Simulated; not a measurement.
# GaSb (F-43m) under uniaxial strain along [110], part 2 of 2

Aim: how do the optical modes of GaSb (F-43m) shift and split under this strain?

DFT PBEsol, scalar-relativistic, plane waves, PAW; PAW set soft_1.

So far, highest optical mode at the zone centre (no LO-TO term) (cm⁻¹): step 4 (modes at rest) 221.

The database entry behind the starting cell differs from later determinations by our own check (about 0.4 % long), so it need not match the best structure at ambient conditions.

## Step 5: A member of the series: uniaxial strain of +4 % along [110]

The cell takes a uniaxial strain of +4 % along [110]. The strained length and the angles are held, while the rest of the cell and the atoms relax.

Input file input.yaml:

```yaml
crystal:
  lattice:
    - [0.061992963, 3.1160295562, 3.0140232255]
    - [3.1160295562, 0.061992963, 3.0140232255]
    - [3.1780225193, 3.1780225193, 0.0]
  atoms:
    - { symbol: Ga, position: [-0.0021794192, -0.0021794192, 0.002218801] }
    - { symbol: Sb, position: [0.7521794192, 0.7521794192, 0.747781199] }
  conventional_axes: [[0, 0, 1], [1, -1, 0], [1, 1, -1]]
kpoints:
  mp_grid: { grid: [12, 12, 12], shift: [0.5, 0.5, 0.5] }
hamiltonian:
  xc: pbesol
  pseudopotentials: { kind: paw, paw: { folder: soft_1 }, xc_functional: pbe }
scf:
  occupations: { method: gaussian, width: 0.015 }
output:
  forces: true
  stress: true
  eigenvalues: true
relax:
  adjacent_minimum: "off"
  f_tol: 0.001
  max_steps: 60
  cell: { stress_tol: 0.01, fix: [a, angles] }
```

Run with:

```bash
dft run input.yaml --threads 4 --pin off --max-ram 10240MiB --backend cpu --events-out ev --progress --plain --runs-dir out
```

Numbers of over 12 decimals in the logs are rounded to 6 here.

What it wrote:

```text
[...]
Crystal: 2 atoms, lattice volume = 58.507 Å³
Basis set: ecut = 420 eV, 1155 PW (Γ), exchange–correlation on 60×60×64 points (8 copies of the dense FFT grid, shifted against one another)
Bands: 18, of which v1, the nominal top of the filled ones, is band 14 counted from 1 (13 counted from 0)
Symmetry: 2 space group operations
[...]
k-points: 468 of 1728 (time reversal used)
[...]
--- Relaxed structure (4 steps of the walk, 4 accepted, 1 SCFs on fresh bases) ---
[...]
cell:  # Å, volume = 58.2218 Å³
    - [0.062177, 3.115846, 2.999694]
    - [3.115846, 0.062177, 2.999694]
    - [3.1780225193, 3.1780225193, 2.5064369681065277e-13]
  atoms:
    - { symbol: Ga, position: [-0.00289546, -0.00289546, 0.00293565] }
    - { symbol: Sb, position: [0.752895, 0.752895, 0.747064] }
[key lines of the parts left out:]
SCF converged after 7 iterations
Free energy (F): -10151.596062 eV
Fermi energy:    7.635348 eV
P = ⅓ Tr σ = -0.9825 GPa (-9.825 kbar)
```

It took 48 s on 4 threads of Intel Xeon at 2.60GHz (Ice Lake), shared host; peak memory 0.88 GiB; 3.1 min of CPU time.

Step by step:

```
step  energy less that of the first step (eV)  largest force component (eV/Å)  pressure (GPa)  volume (Å³)
   1                                   0.0000                          0.0575           -1.19        58.51
   2                                  -0.0003                          0.0558           -0.91        58.11
   3                                  -0.0006                          0.0016           -0.99        58.23
   4                                  -0.0006                          0.0000           -0.98        58.22
  5*                                  -0.0005                          0.0000           -0.98        58.22
```

Relaxation steps marked * repeat the geometry before them on a plane-wave basis chosen anew for their cell, so energy and pressure can jump there.

Forces are held to the 2 operations that the run works with; a distortion that breaks them can't arise in this run.

```
conventional cell, symmetrised  before  after  change
                         a (Å)   4.319  4.319  -0.0 %
                         b (Å)   4.494  4.494  -0.0 %
                         c (Å)   6.028  5.999  -0.5 %
              volume (Å³/atom)   29.25  29.11  -0.5 %
```

The relaxed structure:

```xyz
2
Lattice="0.0622 3.1158 2.9997 3.1158 0.0622 2.9997 3.1780 3.1780 0.0000" Properties=species:S:1:pos:R:3 pbc="T T T"
Ga    0.0001    0.0001   -0.0174
Sb    4.7669    4.7669    4.5169
```

This step gave:

| Item | Value |
| --- | --- |
| pressure | -0.9825 GPa |
| gap on the k-mesh | 0.2811 eV |
| volume per atom | 29.11 Å³ |

The largest force component left is 0.0091 meV/Å.

## Step 6: Modes of this member: uniaxial strain of +4 % along [110]

The zone-centre modes follow for uniaxial strain of +4 % along [110].

input.yaml, the sections that differ from step 5:

```yaml
crystal:
  lattice:
    - [0.0621766334, 3.1158458858, 2.9996939918]
    - [3.1158458858, 0.0621766334, 2.9996939918]
    - [3.1780225193, 3.1780225193, 0.0]
  atoms:
    - { symbol: Ga, position: [-0.002895464, -0.002895464, 0.0029356464] }
    - { symbol: Sb, position: [0.752895464, 0.752895464, 0.7470643536] }
output:
  eigenvalues: true
phonons:
  method: dfpt
# kpoints, hamiltonian, scf: as in step 5
# relax: removed
```

What it wrote:

```text
[...]
Crystal: 2 atoms, lattice volume = 58.222 Å³
Basis set: ecut = 420 eV, 1155 PW (Γ), exchange–correlation on 60×60×64 points (8 copies of the dense FFT grid, shifted against one another)
Bands: 18, of which v1, the nominal top of the filled ones, is band 14 counted from 1 (13 counted from 0)
Symmetry: 2 space group operations
k-points: 864 of 1728 (irreducible under 1 space group operation, time reversal used)
[...]
SCF iter   1: F=—  HF=-10151.680927 eV  |F-HF|=—  |Δ(HF+E_count)|=         —  Δρ=3.11e-2  dr2=4.01e-1  ethr=3.10e-3  ⟨swp⟩=6.0  Hψ=83277  notcnv=0
[...]
SCF iter  10: F=-10151.596062 eV  HF=-10151.596062 eV  |F-HF|=1.82e-12  |Δ(HF+E_count)|=  1.02e-10  Δρ=1.00e-7  dr2=6.31e-12  ethr=1.00e-12  ⟨swp⟩=7.0  Hψ=73481  notcnv=0
SCF 1 converged in 10 iterations: F = -10151.596062 eV  dr2 = 6.31e-12
[...]
DFPT response loops at Γ: preconditioner auto → Resta (q_TF=auto, 2.415 Å⁻¹)  ε∞=14.6 (no band partly filled); β = 1.00, the filter's whole step (`scf.mixing.beta` (0.50) is not read by the response loops at its default; to damp them type it under 1.00, their step now; it binds the ground state too); Broyden in place of MSR1
SCF converged after 10 iterations
Free energy (F): -10151.596062 eV
[...]
Internal energy: -10151.596062 eV  (E = F + TS)
E sigma→0 (E₀):  -10151.596062 eV
Fermi energy:    7.635348 eV
[...]
--- Band table (eV; the first three rows and the last of 864) ---
  k-point 0: bands = [... 10 lower, -3.9088, 6.6625, 7.4412, 7.4951, 7.9060, 10.1622, 10.2565, 10.4838]
  k-point 1: bands = [... 10 lower, -3.8221, 5.6564, 7.1419, 7.4242, 8.5561, 10.4341, 10.5688, 10.5960]
  k-point 2: bands = [... 10 lower, -3.6056, 4.3928, 6.7826, 7.1647, 8.7017, 10.8584, 10.9284, 11.4463]
  k-point 863: bands = [... 10 lower, -2.2624, 1.1950, 5.9142, 6.3513, 7.7762, 10.9645, 11.3484, 13.8284]
[...]
k mesh reduced under 1 symmetry operation, with k and −k counted as one. Each operation leaves every solved perturbation unchanged. A smaller set is not used because it would not reduce the number of displacements times k-points to solve
  ASR residual: 1.020e-4 → 0.000e0 eV/Å²; symmetrization residual: 3.665e-6 eV/Å²
  ASR residual per site (eV/Å²): 1.02e-4 7.24e-5
  Γ frequencies (cm⁻¹): 0.00 0.00 0.00 208.66 213.67 219.79
[...]
```

Wall time 85 s (4 threads); peak memory 2.7 GiB.

Numbers from this step:

```yaml
sum_rule_residual_before_enforcement: 1.02e-4 eV/Å²
highest_optical_mode_at_the_zone_centre_no_lo_to_term: 219.8 cm⁻¹
lowest_optical_zone_centre_mode: 208.7 cm⁻¹
```

Patterns of degenerate modes are one choice out of their space. Modes at Γ, with each element's share of the kinetic energy:

```
mode  frequency (cm⁻¹)  Ga %  Sb %
   1               0.0    36    64
   2               0.0    36    64
   3               0.0    36    64
   4             208.7    64    36
   5             213.7    64    36
   6             219.8    64    36
```

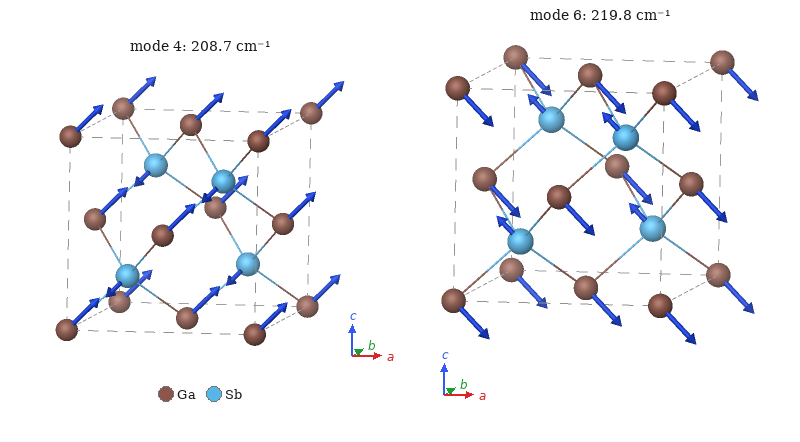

Displacement patterns of modes 4 and 6 at Γ; arrows are exaggerated. Bonds to atoms that aren't drawn are left out. Some periodic images of atoms are drawn too.

Without the LO-TO term the lowest optical mode is real, 209 cm⁻¹, and the highest lies at 219.8 cm⁻¹.

## Step 7: A member of the series: uniaxial strain of -4 % along [110]

The cell takes a uniaxial strain of -4 % along [110]. The strained length and the angles are held, while the rest of the cell and the atoms relax.

input.yaml, the sections that differ from step 6:

```yaml
crystal:
  lattice:
    - [-0.0628035432, 2.996362792, 3.0953882071]
    - [2.996362792, -0.0628035432, 3.0953882071]
    - [2.9335592488, 2.9335592488, 0.0]
  atoms:
    - { symbol: Ga, position: [0.0023370168, 0.0023370168, -0.0023128873] }
    - { symbol: Sb, position: [0.7476629832, 0.7476629832, 0.7523128873] }
  conventional_axes: [[0, 0, 1], [1, -1, 0], [1, 1, -1]]
output:
  forces: true
  stress: true
  eigenvalues: true
relax:
  adjacent_minimum: "off"
  f_tol: 0.001
  max_steps: 60
  cell: { stress_tol: 0.01, fix: [a, angles] }
# kpoints, hamiltonian, scf: as in step 6
# phonons: removed
```

What it wrote:

```text
[...]
Crystal: 2 atoms, lattice volume = 55.558 Å³
Basis set: ecut = 420 eV, 1067 PW (Γ), exchange–correlation on 60×60×60 points (8 copies of the dense FFT grid, shifted against one another)
Bands: 18, of which v1, the nominal top of the filled ones, is band 14 counted from 1 (13 counted from 0)
Symmetry: 2 space group operations
[...]
k-points: 468 of 1728 (time reversal used)
[...]
--- Relaxed structure (3 steps of the walk, 3 accepted, 1 SCFs on fresh bases) ---
[...]
cell:  # Å, volume = 55.8137 Å³
    - [-0.063451, 2.997010, 3.108341]
    - [2.997010, -0.063451, 3.108341]
    - [2.9335592488, 2.9335592488, 8.806128099168231e-19]
  atoms:
    - { symbol: Ga, position: [0.00313437, 0.00313437, -0.00311251] }
    - { symbol: Sb, position: [0.746866, 0.746866, 0.753113] }
[key lines of the parts left out:]
SCF converged after 6 iterations
Free energy (F): -10151.592285 eV
Fermi energy:    8.136647 eV
P = ⅓ Tr σ = 1.2128 GPa (12.128 kbar)
```

Elapsed: 32 s, on 4 threads; peak memory 0.86 GiB.

Relaxation path:

```
step  energy less that of the first step (eV)  largest force component (eV/Å)  pressure (GPa)  volume (Å³)
   1                                   0.0000                          0.0860            1.50        55.56
   2                                  -0.0005                          0.0477            1.13        55.88
   3                                  -0.0007                          0.0001            1.21        55.81
  4*                                  -0.0007                          0.0002            1.21        55.81
```

Relaxation steps marked * repeat the geometry before them on a plane-wave basis chosen anew for their cell, so energy and pressure can jump there.

Forces are held to the 2 operations that the run works with; a distortion that breaks them can't arise in this run.

```
conventional cell, symmetrised  before  after  change
                         a (Å)   4.149  4.149  +0.0 %
                         b (Å)   4.326  4.328  +0.0 %
                         c (Å)   6.191  6.217  +0.4 %
              volume (Å³/atom)   27.78  27.91  +0.5 %
```

The relaxed structure:

```xyz
2
Lattice="-0.0635 2.9970 3.1083 2.9970 -0.0635 3.1083 2.9336 2.9336 0.0000" Properties=species:S:1:pos:R:3 pbc="T T T"
Ga    0.0001    0.0001    0.0195
Sb    4.4003    4.4003    4.6430
```

Numbers from this step:

| Item | Value |
| --- | --- |
| pressure | 1.213 GPa |
| gap on the k-mesh | 0.1915 eV |
| volume per atom | 27.91 Å³ |

The largest force component left is 0.16 meV/Å.

## Step 8: Zone-centre modes of the member: uniaxial strain of -4 % along [110]

The zone-centre modes follow for uniaxial strain of -4 % along [110].

input.yaml, the sections that differ from step 7:

```yaml
crystal:
  lattice:
    - [-0.0634510895, 2.9970103383, 3.1083414991]
    - [2.9970103383, -0.0634510895, 3.1083414991]
    - [2.9335592488, 2.9335592488, 0.0]
  atoms:
    - { symbol: Ga, position: [0.0031343659, 0.0031343659, -0.0031125125] }
    - { symbol: Sb, position: [0.7468656341, 0.7468656341, 0.7531125125] }
output:
  eigenvalues: true
phonons:
  method: dfpt
# kpoints, hamiltonian, scf: as in step 7
# relax: removed
```

What it wrote:

```text
[...]
Crystal: 2 atoms, lattice volume = 55.814 Å³
Basis set: ecut = 420 eV, 1083 PW (Γ), exchange–correlation on 60×60×60 points (8 copies of the dense FFT grid, shifted against one another)
Bands: 18, of which v1, the nominal top of the filled ones, is band 14 counted from 1 (13 counted from 0)
Symmetry: 2 space group operations
k-points: 864 of 1728 (irreducible under 1 space group operation, time reversal used)
[...]
k-point 1: bands = [... 10 lower, -3.5403, 6.5579, 7.5348, 7.8264, 9.0123, 10.7233, 10.8619, 11.7675]
  k-point 2: bands = [... 10 lower, -3.2870, 5.1505, 7.1897, 7.5903, 8.9810, 11.0994, 11.2441, 12.6179]
  k-point 863: bands = [... 10 lower, -2.0423, 1.4863, 6.6063, 6.9931, 8.7714, 11.8031, 11.9600, 14.5972]
[...]
ASR residual: 1.102e-4 → 0.000e0 eV/Å²; symmetrization residual: 7.349e-6 eV/Å²
  ASR residual per site (eV/Å²): 1.10e-4 9.23e-5
  Γ frequencies (cm⁻¹): 0.00 0.00 0.00 221.59 227.46 227.99
[...]
[key lines of the parts left out:]
SCF converged after 10 iterations
Free energy (F): -10151.592285 eV
Fermi energy:    8.136647 eV
```

The job ended after 77 s (4 threads; peak memory 2.6 GiB; 4.7 min of CPU time).

This step gave:

```
sum-rule residual before enforcement                    : 1.10e-4 eV/Å²
highest optical mode at the zone centre (no LO-TO term) : 228.0 cm⁻¹
lowest optical zone-centre mode                         : 221.6 cm⁻¹
```

Patterns of degenerate modes are one choice out of their space. The modes at Γ (shares of kinetic energy by element, %):

```
mode  frequency (cm⁻¹)  Ga %  Sb %
   1               0.0    36    64
   2               0.0    36    64
   3               0.0    36    64
   4             221.6    64    36
   5             227.5    64    36
   6             228.0    64    36
```

Without the LO-TO term the lowest optical mode is real, 222 cm⁻¹, and the highest lies at 228.0 cm⁻¹.

Between step 4 and this run (strain -4 %) the value for the highest optical mode at the zone centre (no LO-TO term) moves from 221 cm⁻¹ to 228 cm⁻¹ (+3 %).

## Step 9: The series together

The members are set side by side, also those not shown above.

Stress is positive in compression; energies are extrapolated to zero smearing, and E0 is that at rest; the edges not held and the atoms are relaxed in each cell; all runs use 12×12×12 k points and Gaussian smearing of 0.015 eV. State of the crystal along the series:

```
strain (%)  stress along the axis (GPa)  free strain along [-110] (%)  free strain along [001] (%)  E - E0 (meV/atom)
        -4                        3.639                        0.1528                         1.72              12.67
        -3                        2.659                        0.1105                        1.296              6.973
        -2                        1.725                       0.07262                       0.8662              3.029
        -1                       0.8382                       0.04013                       0.4289             0.7373
         0                     -0.00555                             0                            0                  0
         1                      -0.8069                      -0.02256                      -0.4371             0.7261
         2                       -1.561                      -0.03937                      -0.9038              2.823
         3                       -2.274                      -0.05741                       -1.367              6.202
         4                       -2.947                      -0.06943                       -1.836              10.78
```

Optical modes are counted from below at rest and tracked from member to member by their patterns, and modes that stay within 0.3 cm⁻¹ of each other stand once; labels, where given, are those at rest; the edges not held and the atoms are relaxed in each cell; all runs use 12×12×12 k points and Gaussian smearing of 0.015 eV. Optical modes along the series:

```
strain (%)  optical mode 1, moving along [001] (cm⁻¹)  optical mode 2, moving along [-110] (cm⁻¹)  optical mode 3, moving along [110] (cm⁻¹)
        -4                                      227.5                                       221.6                                        228
        -3                                      225.7                                       221.2                                      226.6
        -2                                        224                                         221                                      224.8
        -1                                      222.2                                       220.7                                      222.8
         0                                      220.5                                       220.5                                      220.5
         1                                      218.7                                       220.2                                      217.9
         2                                      217.1                                       220.1                                      215.1
         3                                      215.4                                         220                                        212
         4                                      213.7                                       219.8                                      208.7
```

Value and slope at zero strain of a cubic (a lower polynomial where under five rows exist) through the rows within 2 % of rest. Slopes at rest:

```
                               mode  frequency (cm⁻¹)  shift per percent of strain (cm⁻¹)  shift per GPa of compressive stress (cm⁻¹)
 optical mode 1, moving along [001]             220.5                               -1.74                                        2.12
optical mode 2, moving along [-110]             220.5                               -0.25                                        0.31
 optical mode 3, moving along [110]             220.5                               -2.42                                        2.95
```

## Step 10: Outcome

```yaml
members: 9
highest_optical_mode_at_the_zone_centre_no_lo_to_term_at_rest: 220.5 cm⁻¹
young_s_modulus_along_110: 82.3 GPa
optical_mode_1_moving_along_001_shift_per_percent: -1.74 cm⁻¹
optical_mode_2_moving_along_minus_110_shift_per_percent: -0.25 cm⁻¹
optical_mode_3_moving_along_110_shift_per_percent: -2.42 cm⁻¹
```

**Reading.** The stress changes by 0.82 GPa for each percent, a Young’s modulus of 82 GPa along [110]. For each percent the free edges respond with -0.03 % along [-110] and -0.43 % along [001]. The strain lowers the symmetry: the level at 220.5 cm⁻¹ splits, into 227.5, 221.6 and 228.0 cm⁻¹ at -4 %. The fastest shift in the table of slopes is -2.4 cm⁻¹ for each percent (optical mode 3, moving along [110]), or 3.0 cm⁻¹ for each GPa of compressive stress. For small strain, the measured shift of a line that Raman or infrared light can see, divided by its slope, estimates the stress, if the state of stress is of this kind. These are harmonic frequencies at zero temperature: anharmonic shifts, linewidths and thermal expansion are left out. Spin-orbit coupling is left out, which can matter for the heavy elements here. The PAW files were made for PBE; the program adapts parts of them to the functional of the run, but their partial waves stay those of PBE, an approximation that was not tested in this session. Only the zone centre was solved, so an instability at another wavevector cannot show here. The k mesh is shifted off Γ, so the gap on the mesh misses a band edge that lies there. The shift also lowers the symmetry that the program can use, which splits degenerate modes slightly; labels are left out.

[Logs are printed without paths, hosts, clocks, repeated set-up lines and the standing remarks that a program may print on its own settings, such as how far it seeks lower states.]

[Hosts, paths, dates, database ids (printed as entryN), source tags and the programs' standing remarks are cut or masked in the printed files.]
